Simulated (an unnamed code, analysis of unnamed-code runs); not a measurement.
# AlN (P6_3mc): N_i (6-fold void), q = −3

How does the lattice of AlN (P6_3mc) respond to N_i (6-fold void) at charge −3, and which states lie at the filling edge? The model is a cell of 72 host atoms with 1 N put in.

Main program and level: unnamed code; plane-wave PAW DFT, PBE; relaxation and single points of a defect supercell at fixed charge in a uniform background.

### 1. The structure

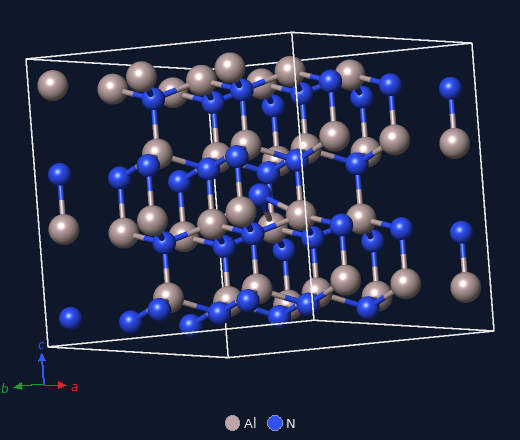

Start, viewed from a free direction; aluminium light grey, nitrogen blue. Bonds to atoms that aren't drawn are left out.

The cell holds 73 atoms: 36 Al and 37 N. Its edges and angles: a = 9.389 Å, b = 9.389 Å, c = 10.035 Å, α = 90.0°, β = 90.0°, γ = 120.0°. It derives from AlN (space group P6_3mc). Nearest the centre at fractional (0.667, 0.667, 0.345): N73 at 0.00 Å, N67 at 2.04 Å, Al65 at 2.04 Å, Al41 at 2.04 Å, N43 at 2.04 Å, Al33 at 2.04 Å, N35 at 2.04 Å, N68 at 2.38 Å. The cell carries charge −3.

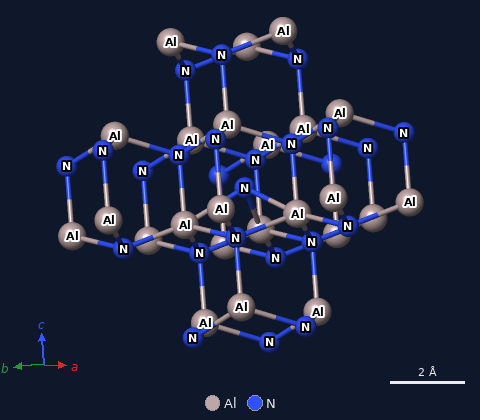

The atoms within 5 Å of the centre.

As a file:

```xyz
73
Lattice="9.3893 0.0000 0.0000 -4.6946 8.1313 0.0000 0.0000 0.0000 10.0348" Properties=species:S:1:pos:R:3 pbc="T T T"
Al    1.5649    0.9035    2.5049
Al    0.0000    1.8070    5.0136
N     1.5649    0.9035    4.4192
N     0.0000    1.8070    1.9104
Al    1.5649    0.9035    7.5223
Al    0.0000    1.8070   10.0310
N     1.5649    0.9035    9.4366
N     0.0000    1.8070    6.9279
Al    0.0000    3.6139    2.5049
Al   -1.5649    4.5174    5.0136
N     0.0000    3.6139    4.4192
N    -1.5649    4.5174    1.9104
Al    0.0000    3.6139    7.5223
Al   -1.5649    4.5174   10.0310
N     0.0000    3.6139    9.4366
N    -1.5649    4.5174    6.9279
Al   -1.5649    6.3244    2.5049
Al   -3.1298    7.2279    5.0136
N    -1.5649    6.3244    4.4192
N    -3.1298    7.2279    1.9104
Al   -1.5649    6.3244    7.5223
Al   -3.1298    7.2279   10.0310
N    -1.5649    6.3244    9.4366
N    -3.1298    7.2279    6.9279
Al    4.6946    0.9035    2.5049
Al    3.1298    1.8070    5.0136
N     4.6946    0.9035    4.4192
N     3.1298    1.8070    1.9104
Al    4.6946    0.9035    7.5223
Al    3.1298    1.8070   10.0310
N     4.6946    0.9035    9.4366
N     3.1298    1.8070    6.9279
Al    3.1298    3.6139    2.5049
Al    1.5649    4.5174    5.0136
N     3.1298    3.6139    4.4192
N     1.5649    4.5174    1.9104
Al    3.1298    3.6139    7.5223
Al    1.5649    4.5174   10.0310
N     3.1298    3.6139    9.4366
N     1.5649    4.5174    6.9279
Al    1.5649    6.3244    2.5049
Al    0.0000    7.2279    5.0136
N     1.5649    6.3244    4.4192
N     0.0000    7.2279    1.9104
Al    1.5649    6.3244    7.5223
Al    0.0000    7.2279   10.0310
N     1.5649    6.3244    9.4366
N     0.0000    7.2279    6.9279
Al    7.8244    0.9035    2.5049
Al    6.2595    1.8070    5.0136
N     7.8244    0.9035    4.4192
N     6.2595    1.8070    1.9104
Al    7.8244    0.9035    7.5223
Al    6.2595    1.8070   10.0310
N     7.8244    0.9035    9.4366
N     6.2595    1.8070    6.9279
Al    6.2595    3.6139    2.5049
Al    4.6946    4.5174    5.0136
N     6.2595    3.6139    4.4192
N     4.6946    4.5174    1.9104
Al    6.2595    3.6139    7.5223
Al    4.6946    4.5174   10.0310
N     6.2595    3.6139    9.4366
N     4.6946    4.5174    6.9279
Al    4.6946    6.3244    2.5049
Al    3.1298    7.2279    5.0136
N     4.6946    6.3244    4.4192
N     3.1298    7.2279    1.9104
Al    4.6946    6.3244    7.5223
Al    3.1298    7.2279   10.0310
N     4.6946    6.3244    9.4366
N     3.1298    7.2279    6.9279
N     3.1298    5.4209    3.4620
```

The host's dielectric constants go in as inputs: (4.49, 4.49, 4.72) for the electrons alone, (8.15, 8.15, 9.65) with the ions, computed on the host (DFPT, PBEsol, on the r2SCAN cell), and a cell off the functional's own equilibrium shifts the ionic part.

The cell's shortest repeat is 9.4 Å.

### 2. Geometry, PBE

Random displacements of about 0.05 Å break the site symmetry at the start, so that the relaxation can reach a distorted minimum if there is one. Forces are taken at the zone centre alone. The cell holds 3 electrons more than the neutral one, with a uniform background that keeps it neutral on the whole.

The input, qm3.relax_smeared/input.yaml:

```yaml
crystal:
  lattice:
    - [3.12975696, 3.0e-08, 0.0]
    - [-1.5648785, 2.71044902, 0.0]
    - [0.0, 0.0, 5.0174033]
  atoms:
    - { symbol: Al, position: [0.66666667, 0.33333333, 0.49923537] }
    - { symbol: Al, position: [0.33333333, 0.66666667, 0.99923537] }
    - { symbol: "N", position: [0.66666667, 0.33333333, 0.88076463] }
    - { symbol: "N", position: [0.33333333, 0.66666667, 0.38076463] }
  supercell: [3, 3, 2]
  defects:
    - { interstitial: { symbol: "N", position: [0.666667, 0.666667, 0.345] } }
total_charge: -3
basis:
  ecutwfc: 420
  xc_grid: 2
hamiltonian:
  xc: pbe
  pseudopotentials: { kind: paw, paw: { folder: soft_1 } }
kpoints:
  mp_grid: { grid: [1, 1, 1] }
scf:
  occupations: { method: fermi_dirac, width: 0.01 }
  max_iter: 80
output:
  forces: true
  charged_corrections: { epsilon: [4.49, 4.49, 4.72], static_epsilon: [8.15, 8.15, 9.65] }
relax:
  f_tol: 0.01
  max_steps: 80
  random_displacement: { amplitude: 0.05, seed: 335 }
checkpoint:
  write: "../qm3.relax_smeared.run"
  compress: false
  write_wavefunctions: true
  write_every: 100000
```

Command:

```
$ dft run input.yaml --threads 4 --pin off --max-ram 7536MiB --backend cpu --events-out ev --progress --plain --runs-dir out
```

Numbers of over 12 decimals in the logs are rounded to 6 here.

Log:

```text
[... repeated set-up lines and file paths are left out, and long positions are rounded to six places ...]
Engine: dft, aarch64-unknown-linux-gnu
Pseudopotentials: kind: paw
Pseudopotential: Al, paw, valence charge 3, recommended cutoff 420 eV (normal), soft_1/Al.paw
Pseudopotential: N, paw, valence charge 5, recommended cutoff 420 eV (normal), soft_1/N.paw
Functional definition: PBE
  parameter kappa = 0.804
  parameter beta = 0.066725
  exchange = pbe_x(kappa = kappa, mu = beta*pi^2/3)
  correlation = pbe_c(beta = beta)
Crystal: 73 atoms, lattice volume = 766.132 Å³
Basis set: ecut = 420 eV, 14913 PW (Γ), exchange–correlation on 128×128×144 points (8 copies of the dense FFT grid, shifted against one another)
Bands: 221, of which v1, the nominal top of the filled ones, is band 148 counted from 1 (147 counted from 0)
Symmetry: 1 space group operations
k-points: 1
Non-local potential: Al, projectors of the file, l = 0: 2, l = 1: 2, l = 2: 1
Non-local potential: N, projectors of the file, l = 0: 2, l = 1: 2, l = 2: 1
PAW form: soft (Blöchl's): semilocal exchange-correlation on the pseudo side does not see the compensation charge
PAW one-centre angular grid: Al, 110 points (default); XC on 64 Gauss nodes
PAW one-centre angular grid: N, 110 points (default); XC on 64 Gauss nodes
Initial density: superposition of atomic densities (chi_scale 0.1, normalization cell, long waves kept (reshape's long-wave potential 0.19 eV rms))
Initial wavefunctions: pseudopotential atomic-orbital guess
Functional: x = pbe(κ = 0.804, μ = 0.219515), c = pbe(β = 0.066725)
SCF iter   1: F=—  HF=-33657.068683 eV  |F-HF|=—  |Δ(HF+E_count)|=         —  Δρ=1.29e-1  dr2=1.66e2  ethr=3.10e-3  ⟨swp⟩=6.0  Hψ=976  notcnv=0  defer=1
preconditioner: auto → Resta (q_TF=auto, 2.328 Å⁻¹)  ε∞=3.8  [insulator: Δε(μ)=0.631 eV  Ē_g=13.880 eV  σ=0.010 eV  W_gap=1.00  n_scr=162 (ndim 8)  ℏωp=23.1 eV  f_vac=0.000  D(μ)=0.00/eV (n_scr^D=0)  ε∞_Penn≈3.8]
SCF iter   2: F=—  HF=-33617.907006 eV  |F-HF|=—  |Δ(HF+E_count)|=    3.92e1  Δρ=5.30e-2  dr2=2.53e1  ethr=3.10e-3  ⟨swp⟩=3.0  Hψ=409  notcnv=0  defer=68
SCF iter   3: F=—  HF=-33612.534333 eV  |F-HF|=—  |Δ(HF+E_count)|=    5.37e0  Δρ=3.22e-2  dr2=1.12e1  ethr=3.10e-3  ⟨swp⟩=2.0  Hψ=373  notcnv=0  defer=68
SCF iter   4: F=—  HF=-33611.655285 eV  |F-HF|=—  |Δ(HF+E_count)|=   8.79e-1  Δρ=1.38e-2  dr2=2.45e0  ethr=3.10e-3  ⟨swp⟩=2.0  Hψ=259  notcnv=0  defer=68
SCF iter   5: F=—  HF=-33611.616829 eV  |F-HF|=—  |Δ(HF+E_count)|=   3.85e-2  Δρ=1.31e-2  dr2=2.84e0  ethr=8.28e-4  ⟨swp⟩=1.0  Hψ=255  notcnv=0  defer=68
SCF iter   6: F=—  HF=-33611.569420 eV  |F-HF|=—  |Δ(HF+E_count)|=   4.74e-2  Δρ=6.32e-3  dr2=2.27e-1  ethr=8.28e-4  ⟨swp⟩=1.0  Hψ=153  notcnv=0  defer=68
SCF iter   7: F=—  HF=-33611.579103 eV  |F-HF|=—  |Δ(HF+E_count)|=   9.68e-3  Δρ=9.22e-3  dr2=1.51e0  ethr=7.67e-5  ⟨swp⟩=2.0  Hψ=158  notcnv=0  defer=68
SCF iter   8: F=—  HF=-33611.565348 eV  |F-HF|=—  |Δ(HF+E_count)|=   1.38e-2  Δρ=5.74e-3  dr2=5.83e-1  ethr=7.67e-5  ⟨swp⟩=1.0  Hψ=153  notcnv=0  defer=68
SCF iter   9: F=—  HF=-33611.557061 eV  |F-HF|=—  |Δ(HF+E_count)|=   8.29e-3  Δρ=7.44e-4  dr2=4.55e-3  ethr=7.67e-5  ⟨swp⟩=2.0  Hψ=154  notcnv=0  defer=68
SCF iter  10: F=—  HF=-33611.557174 eV  |F-HF|=—  |Δ(HF+E_count)|=   1.13e-4  Δρ=1.30e-3  dr2=2.01e-2  ethr=1.54e-6  ⟨swp⟩=4.0  Hψ=259  notcnv=0  defer=68
SCF iter  11: F=—  HF=-33611.556961 eV  |F-HF|=—  |Δ(HF+E_count)|=   2.13e-4  Δρ=4.78e-4  dr2=3.00e-3  ethr=1.54e-6  ⟨swp⟩=1.0  Hψ=153  notcnv=0  defer=68
SCF iter  12: F=—  HF=-33611.556961 eV  |F-HF|=—  |Δ(HF+E_count)|=   3.56e-7  Δρ=3.82e-4  dr2=6.74e-4  ethr=1.01e-6  ⟨swp⟩=1.0  Hψ=153  notcnv=0  defer=68
SCF iter  13: F=—  HF=-33611.556833 eV  |F-HF|=—  |Δ(HF+E_count)|=   1.27e-4  Δρ=1.44e-4  dr2=1.59e-4  ethr=2.28e-7  ⟨swp⟩=1.0  Hψ=153  notcnv=0  defer=68
SCF iter  14: F=—  HF=-33611.556830 eV  |F-HF|=—  |Δ(HF+E_count)|=   3.31e-6  Δρ=5.15e-5  dr2=3.00e-5  ethr=5.39e-8  ⟨swp⟩=1.0  Hψ=153  notcnv=0  defer=68
SCF iter  15: F=—  HF=-33611.556829 eV  |F-HF|=—  |Δ(HF+E_count)|=   8.32e-7  Δρ=1.79e-5  dr2=5.26e-6  ethr=1.01e-8  ⟨swp⟩=2.0  Hψ=154  notcnv=0  defer=68
SCF iter  16: F=-33611.556829 eV  HF=-33611.556829 eV  |F-HF|=7.66e-8  |Δ(HF+E_count)|=   5.12e-8  Δρ=2.98e-6  dr2=9.27e-8  ethr=8.45e-10  ⟨swp⟩=3.0  Hψ=374  notcnv=0
SCF 1 converged in 16 iterations: F = -33611.556829 eV  dr2 = 9.27e-8
  greatest PAW one-centre occupation: 0.844 electrons in one spin orbital (limit 2), on the N atom at site 72 (counted from 0), in its partial waves of l = 0
relax step   1: F+E_penalty+E_count = -33611.55682897 eV  Δ(F+E_penalty+E_count) = +0.000e0 eV  max|allowed force component| = 3.741e0 eV/Å  Δτ_max = 0.0000 Å  (16 SCF iters, dr2 threshold 2.50e-6 eV, accepted)
[... the SCF cycles and remarks between the steps are left out from here to the last step ...]
relax step   2: F+E_penalty+E_count = -33616.21622748 eV  Δ(F+E_penalty+E_count) = -4.659e0 eV  max|allowed force component| = 4.923e0 eV/Å  Δτ_max = 0.1939 Å  (11 SCF iters, dr2 threshold 1.00e-4 eV, accepted)
relax step   3: F+E_penalty+E_count = -33619.41872754 eV  Δ(F+E_penalty+E_count) = -3.203e0 eV  max|allowed force component| = 2.769e0 eV/Å  Δτ_max = 0.2000 Å  (6 SCF iters, dr2 threshold 1.00e-4 eV, accepted)
relax step   4: F+E_penalty+E_count = -33619.97250064 eV  Δ(F+E_penalty+E_count) = -5.538e-1 eV  max|allowed force component| = 5.259e-1 eV/Å  Δτ_max = 0.1061 Å  (5 SCF iters, dr2 threshold 1.00e-4 eV, accepted)
relax step   5: F+E_penalty+E_count = -33620.01203933 eV  Δ(F+E_penalty+E_count) = -3.954e-2 eV  max|allowed force component| = 1.289e-1 eV/Å  Δτ_max = 0.0221 Å  (5 SCF iters, dr2 threshold 1.73e-5 eV, accepted)
relax step   6: F+E_penalty+E_count = -33620.01473346 eV  Δ(F+E_penalty+E_count) = -2.694e-3 eV  max|allowed force component| = 2.134e-2 eV/Å  Δτ_max = 0.0054 Å  (5 SCF iters, dr2 threshold 1.04e-6 eV, accepted)
SCF iter   1: F=—  HF=-33620.014055 eV  |F-HF|=—  |Δ(HF+E_count)|=         —  Δρ=8.07e-5  dr2=7.86e-5  ethr=2.82e-7  ⟨swp⟩=4.0  Hψ=513  notcnv=0  defer=69
SCF iter   2: F=—  HF=-33620.014902 eV  |F-HF|=—  |Δ(HF+E_count)|=   8.47e-4  Δρ=3.78e-5  dr2=2.05e-5  ethr=2.66e-8  ⟨swp⟩=3.0  Hψ=442  notcnv=0  defer=69
SCF iter   3: F=—  HF=-33620.014897 eV  |F-HF|=—  |Δ(HF+E_count)|=   4.76e-6  Δρ=1.80e-5  dr2=2.32e-6  ethr=6.93e-9  ⟨swp⟩=2.0  Hψ=263  notcnv=0  defer=69
SCF iter   4: F=—  HF=-33620.014897 eV  |F-HF|=—  |Δ(HF+E_count)|=   5.00e-7  Δρ=5.11e-6  dr2=2.62e-7  ethr=7.83e-10  ⟨swp⟩=2.0  Hψ=299  notcnv=0  defer=69
SCF iter   5: F=-33620.014897 eV  HF=-33620.014897 eV  |F-HF|=3.88e-8  |Δ(HF+E_count)|=   3.00e-8  Δρ=2.43e-6  dr2=4.93e-8  ethr=3.38e-11  ⟨swp⟩=4.0  Hψ=524  notcnv=0
SCF 7 converged in 5 iterations: F = -33620.014897 eV  dr2 = 4.93e-8
relax step   7: F+E_penalty+E_count = -33620.01489687 eV  Δ(F+E_penalty+E_count) = -1.634e-4 eV  max|allowed force component| = 2.414e-3 eV/Å  Δτ_max = 0.0009 Å  (5 SCF iters, accepted)
NSCF: frozen V_eff on 1 k-points
the band table was solved once a step of the walk had ended and its energy, with any forces and stress, was formed, with the checks that follow a solve (1131 applications of the Hamiltonian). They found nothing against the state; [...]
SCF converged after 5 iterations
Free energy (F): -33620.014897 eV
Harris-Foulkes:  -33620.014897 eV  (|F-HF|=3.88e-8)
Internal energy: -33620.014897 eV  (E = F + TS)
E sigma→0 (E₀):  -33620.014897 eV
Fermi energy:    9.868774 eV
--- Per-component energies (eV) ---
  E_band       = 584.538221
  E_kinetic    = 5820.784336
  E_local      = -7898.417497  (includes V_loc(G=0)·N_el)
  E_nonlocal   = 1638.897137
  E_hartree    = 2938.245294
  E_xc         = -3653.264145
  E_vxc        = -3963.611501  (∫ρ·V_xc dr)
  E_paw        = -21653.033687  (= ΣΔE_a)
  E_vpaw       = -889.636928  (= ΣTr[D̂ρ^β])
  E_aug_tail   = 0.032693  (compensation charges beyond the density's cutoff)
  E_ewald      = -10813.259028
  E_smearing   = -0.000000  (= −TS)
  E_closure    = 0.000000  (closes the sum)
  E_deformation_potential = -50.990665  (in the stress; not in F)
  Σ components = -33620.014897   (vs F -33620.014897, Δ=0.00e0)
--- Forces (eV/Å), atoms counted from 1 ---
  atom   1  Al    -0.00005157    -0.00017126     0.00129505
  atom   2  Al     0.00001776    -0.00039472    -0.00073367
  [... 30 atoms left out ...]
  atom  33  Al     0.00042370     0.00097594     0.00160081
  [... 1 atom left out ...]
  atom  35  N      0.00023086     0.00059855     0.00040103
  [... 5 atoms left out ...]
  atom  41  Al    -0.00163603     0.00035037     0.00093940
  [... 1 atom left out ...]
  atom  43  N      0.00170522    -0.00098578    -0.00098897
  [... 16 atoms left out ...]
  atom  60  N      0.00011242    -0.00000546    -0.00180266
  [... 4 atoms left out ...]
  atom  65  Al     0.00197145     0.00054429     0.00033185
  atom  66  Al    -0.00062565     0.00159450     0.00066466
  atom  67  N     -0.00195928    -0.00181684    -0.00178685
  atom  68  N      0.00020564    -0.00075489    -0.00084256
  [... 4 atoms left out ...]
  atom  73  N     -0.00120396     0.00204236    -0.00148591
  max |Σ_I F_I| component: 1.89e-5 eV/Å
--- Charged-cell corrections in eV (Makov–Payne, q = -3.000 e, ε = [8.150, 8.150, 9.650]) ---
  F (periodic)     = -33620.014897  (uncorrected; the corrections below are reported, never added to it)
  E_corr1          = +2.347105  (monopole, q²α_M/2ε̄L, of the cell on which ε is isotropic)
  F Makov-Payne    = -33617.667792  (F + E_corr1; no measured alignment; for a localised charge, not one spread in a band: unchecked)
  no potential alignment in this run, which stands beside a crystal: run the host's input off dft write-host-input, and read the two finished runs by dft place-levels (neither reads a slab, a wire or a sheet, whose cell leaves a vacuum)
--- Band table (eV) ---
  k-point 0: bands = ["-8.1182", "-7.3228", "-7.2054", "-6.9576", [... 213 left out ...] "17.7368", "17.7368", "17.8852", "17.9604"]
--- Relaxed structure (7 steps of the walk, 7 accepted, 0 SCFs on fresh bases) ---
  F+E_penalty+E_count = -33620.01489687 eV   max|allowed force component| = 2.414e-3 eV/Å
  atoms:
    - { symbol: Al, position: [0.223081, 0.109815, 0.250084] }
    - { symbol: Al, position: [0.111949, 0.220961, 0.495357] }
    [... 30 atoms left out ...]
    - { symbol: Al, position: [0.564524, 0.461999, 0.262921] }
    [... 1 atom left out ...]
    - { symbol: N, position: [0.538805, 0.410586, 0.457193] }
    [... 5 atoms left out ...]
    - { symbol: Al, position: [0.564556, 0.768353, 0.262929] }
    [... 1 atom left out ...]
    - { symbol: N, position: [0.538830, 0.794076, 0.457193] }
    [... 16 atoms left out ...]
    - { symbol: N, position: [0.782829, 0.550064, 0.179449] }
    [... 4 atoms left out ...]
    - { symbol: Al, position: [0.870870, 0.768362, 0.262932] }
    - { symbol: Al, position: [0.767853, 0.868642, 0.486332] }
    - { symbol: N, position: [0.922324, 0.794107, 0.457218] }
    - { symbol: N, position: [0.782838, 0.898623, 0.179453] }
    [... 4 atoms left out ...]
    - { symbol: N, position: [0.666667, 0.666232, 0.360529] }
```

The job ended after 29 s (4 threads of Arm Neoverse V1, shared host; peak memory 0.84 GiB).

The steps of the relaxation:

```csv
step,energy less that of the first step (eV),largest force component (eV/Å)
1,0.0000,3.7407
2,-4.6594,4.9232
3,-7.8619,2.7687
4,-8.4157,0.5259
5,-8.4552,0.1289
6,-8.4579,0.0213
7,-8.4581,0.0024
```

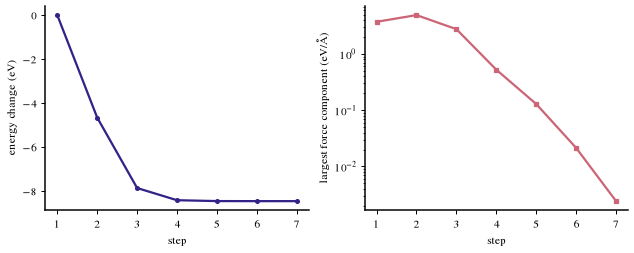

Energy and largest force along the relaxation.

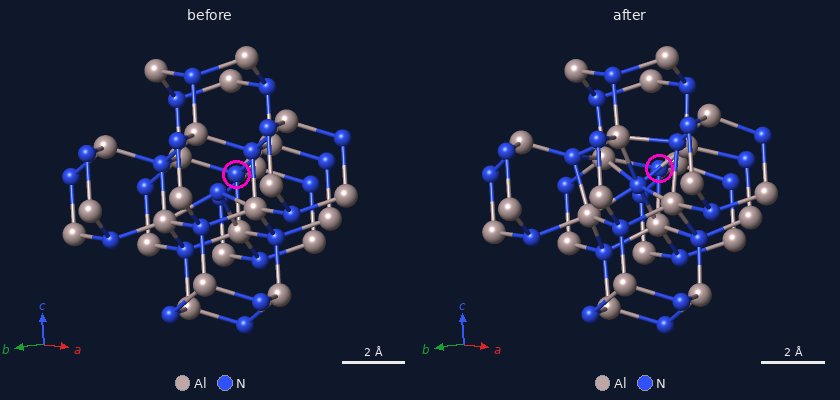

Before and after: the atoms that start within 5 Å of the centre. N67, which moves most, is ringed if it is among them.

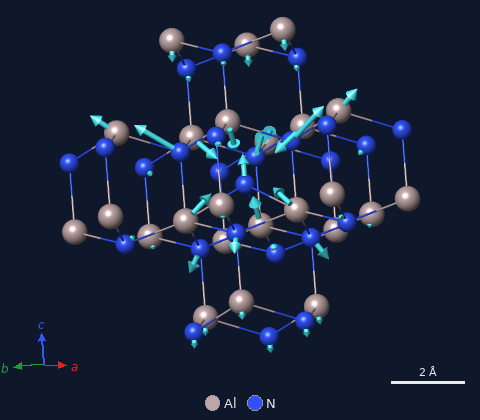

Displacements in the relaxation from the typed sites near the centre, exaggerated, the mean shift taken out; the longest in the cell stands for 0.32 Å.

The atoms that moved most (Å, from the sites as typed, ahead of the random displacement, the mean shift of all atoms taken out):

```csv
atom,dx,dy,dz,length
N67,0.235,0.136,0.169,0.320
N35,0.000,-0.272,0.169,0.320
N43,-0.235,0.136,0.169,0.320
Al58,-0.140,0.081,-0.133,0.209
Al66,0.000,-0.161,-0.133,0.209
Al34,0.140,0.081,-0.133,0.209
Al41,0.127,-0.073,0.134,0.198
Al65,-0.127,-0.073,0.134,0.198
```

The largest force component ends at 0.0024 eV/Å, within the tolerance of 0.01 eV/Å. The energy fell by 8.46 eV, counted from the randomly displaced start.

Neighbours of N73 at the end:

```csv
atom,distance (Å)
Al65,1.928
Al41,1.928
Al33,1.928
Al58,2.074
Al66,2.074
Al34,2.074
N35,2.294
N67,2.294
N43,2.294
```

[end of part 1 of 2]

[Logs are printed without paths, hosts, clocks, repeated set-up lines and the standing remarks that a program may print on its own settings, such as how far it seeks lower states.]

[Hosts, paths, dates, database ids (printed as entryN), source tags and the programs' standing remarks are cut or masked in the printed files.]

[A defect's name tells the site on which it was built; relaxed atoms can leave that site.]

[For some hosts the program warned that the k-mesh of the response run may be too coarse for force constants and the static dielectric constant; such warnings are not shown here.]
